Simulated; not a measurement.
# Capture of a hole: Al_i in SrAl₂S₄

An Al interstitial, placed in a void with 6 neighbours (Al_i) in SrAl₂S₄ (Cccm), in a supercell of 56 atoms. It takes up a hole and goes from charge +1 to +2, without light: the energy goes into the lattice (PBEsol curves).

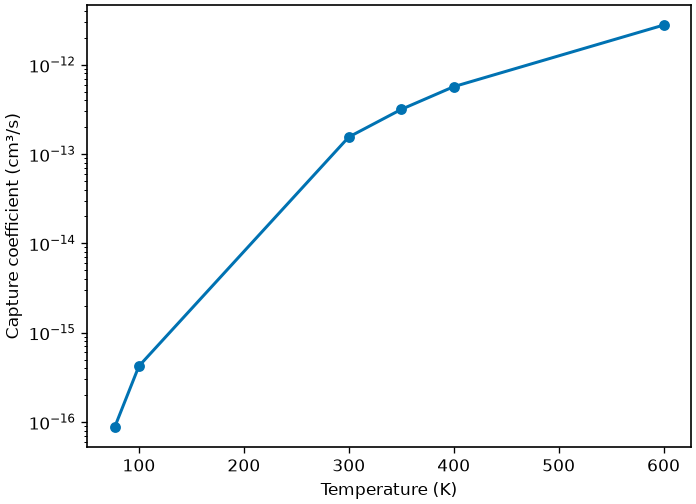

At 300 K the coefficient is 1.6 × 10⁻¹³ cm³/s. With 1 × 10¹⁷ such defects per cm³ a free hole would last about 6.4 × 10⁻⁵ s if nothing else caught it; capture with light isn't counted. From 77 to 600 K it changes by a factor of 32000, upwards, as is usual for capture by vibrations. The rate allows for one effective coordinate of the defect and for a long-range polar vibration of the host, which can carry much of it. In PBEsol each capture sets 0.70 eV free, which goes into vibrations; as the gap is too small there, the true figure may well be larger. Such rates depend exponentially on the curves, so errors of a power of ten or more are common, and a semilocal functional misplaces the level. Whether SrAl₂S₄ takes this structure at room conditions isn't tested here.

Values given without a source come from calculations.

Wall times in the study that this comes from, which may hold more runs than are used here, all on 4 threads of Arm Neoverse V2, shared host:

| run | level | formula | atoms | charge | k-mesh | cutoff | runs | wall time |
| --- | --- | --- | --- | --- | --- | --- | --- | --- |
| relaxation of atoms | PBEsol | Sr8Al17S32 | 57 | +1 | 1×1×1 | 420 eV | 1 | 52 s |
| relaxation of atoms | PBEsol, spin-polarised | Sr8Al17S32 | 57 | +2 | 1×1×1 | 420 eV | 1 | 2.3 min |
| relaxation of atoms | PBEsol | SrAl2S4 | 28 | 0 | 1×1×2 | 420 eV | 1 | 7 s |
| SCF, from a saved state | PBEsol | Sr8Al17S32 | 57 | +1 | 1×1×1 | 420 eV | 6 | 4.6 to 10 s each |
| SCF, from a saved state | PBEsol, spin-polarised | Sr8Al17S32 | 57 | 0 | 1×1×1 | 420 eV | 2 | 20 to 25 s each |
| SCF and fields at the nuclei, from a saved state | PBEsol, spin-polarised | Sr8Al17S32 | 57 | +2 | 1×1×1 | 420 eV | 1 | 18 s |
| SCF | PBEsol | SrAl2S4 | 28 | 0 | 1×1×2 | 420 eV | 1 | 4.7 s |
| SCF and bands | PBEsol | SrAl2S4 | 14 | 0 | 6×6×3 | 420 eV | 2 | 39 to 53 s each |
| SCF, from a saved state | PBEsol, spin-polarised | Sr8Al17S32 | 57 | +2 | 1×1×1 | 420 eV | 5 | 8.7 to 23 s each |
| SCF | PBEsol | Sr8Al17S32 | 57 | +1 | 1×1×1 | 820 eV | 1 | 42 s |
| SCF, from a saved state | PBEsol | Sr8Al17S32 | 57 | +1 | 1×1×1 | 820 eV | 4 | 35 to 39 s each |
| SCF and states at listed k-points, from a saved state | PBEsol | SrAl2S4 | 14 | 0 | 6×6×3 | 420 eV | 1 | 6.5 s |
| capture-carriers (post-processing) | PBEsol | Sr8Al17S32 | 57 | +2 | – | – | 1 | 1.1 s |

Each time is that of one step. Some steps read the files of earlier runs, which need not all be listed here.
